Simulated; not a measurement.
System: ScB$_{2}$P$_{3}$, space group I4/mmm, 6 atoms in the cell.

```cif
data_structure
_symmetry_space_group_name_H-M 'P 1'
_symmetry_Int_Tables_number 1
_cell_length_a 6.3071
_cell_length_b 6.3071
_cell_length_c 6.3071
_cell_angle_alpha 144.377
_cell_angle_beta 144.377
_cell_angle_gamma 51.265
_cell_volume 84.66
loop_
_atom_site_label
_atom_site_type_symbol
_atom_site_fract_x
_atom_site_fract_y
_atom_site_fract_z
_atom_site_occupancy
Sc1 Sc 0.00000 0.00000 0.00000 1
B1 B 0.68562 0.68562 0.00000 1
B2 B 0.31438 0.31438 0.00000 1
P1 P 0.75000 0.25000 0.50000 1
P2 P 0.50000 0.50000 0.00000 1
P3 P 0.25000 0.75000 0.50000 1
```

DFT PBE, scalar-relativistic, plane waves, PAW, no spin polarisation, 14×14×14 k mesh, 420 eV cutoff, Gaussian smearing of 0.1 eV.

What does the calculation give for the electronic structure? The path is Γ–X–P–N–Γ–M–S|S0–Γ|X–R|G–M.

A metal: 4 bands cross the Fermi level along this path. Bands cross the Fermi level on Γ–X, P–N, N–Γ, Γ–M, M–S, S0–Γ and G–M, and not on X–P and X–R. At P the nearest levels lie 0.63 eV below and 0.53 eV above the Fermi level.

The structure is an invented one, so it need not be a known or stable phase.

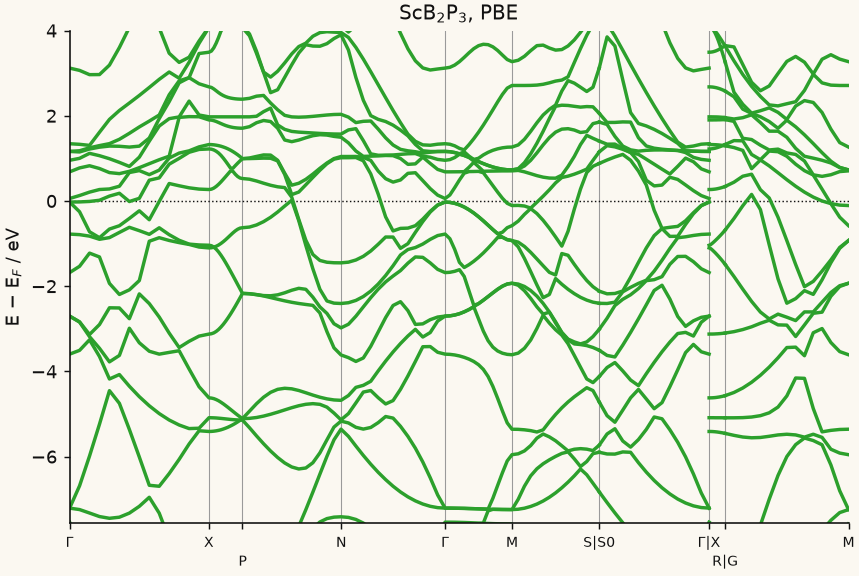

Band structure. Energies are counted from the Fermi level.

The PBE single point behind this (6 atoms in its input) took 4 min on one thread of Intel Xeon at 2.5 GHz (Skylake/Cascade Lake), with a peak memory of 0.97 GiB. The command was `dft run input.yaml --threads 1 --pin off --max-ram 2560MiB --backend cpu --events-out ev --progress --plain --runs-dir out`. The host was shared, and the program was a development build.
